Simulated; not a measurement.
# CsHgBr₃: a phonon dispersion with imaginary modes

CsHgBr₃ (space group Pm3̄m, No. 221); a = 5.441 Å. The phonons were computed with LDA by density-functional perturbation theory on 2 × 2 × 2 wavevectors (a plane-wave cutoff of 420 eV and 6 × 6 × 6 k-points), at the computed lattice constants.

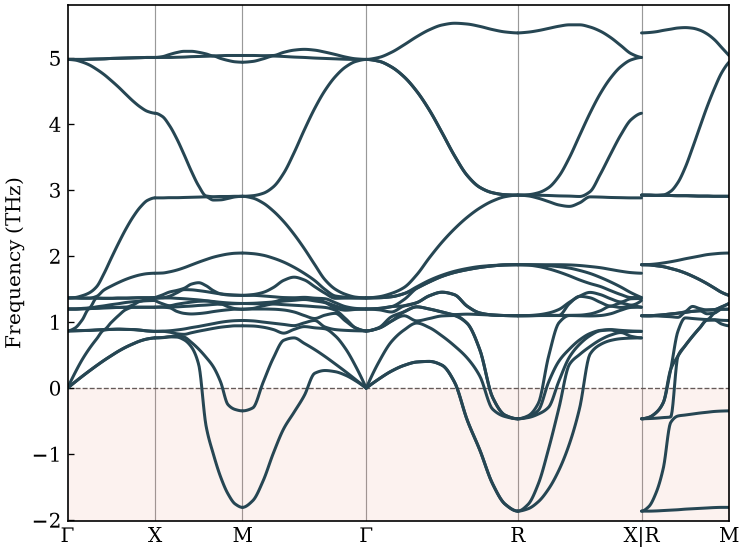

Imaginary frequencies are drawn below zero, as usual. Five branches dip below zero; the softest mode has 1.86i THz, at R. A static lattice of this kind isn't a minimum of the energy with LDA: displacing the atoms along the softest mode lowers it. In it Br has 100 % of the kinetic energy. Interpolated over the whole Brillouin zone, roughly 5 % of the modes are imaginary. Vibrations at finite temperature, which this calculation leaves out, can still hold such a structure together.

Run time: 3 min on 2 threads of Intel Xeon 6975P-C (Granite Rapids), shared host (DFPT phonons, LDA, CsHgBr3, 5 atoms, k-mesh 6×6×6, cutoff 420 eV, q-mesh 2×2×2).
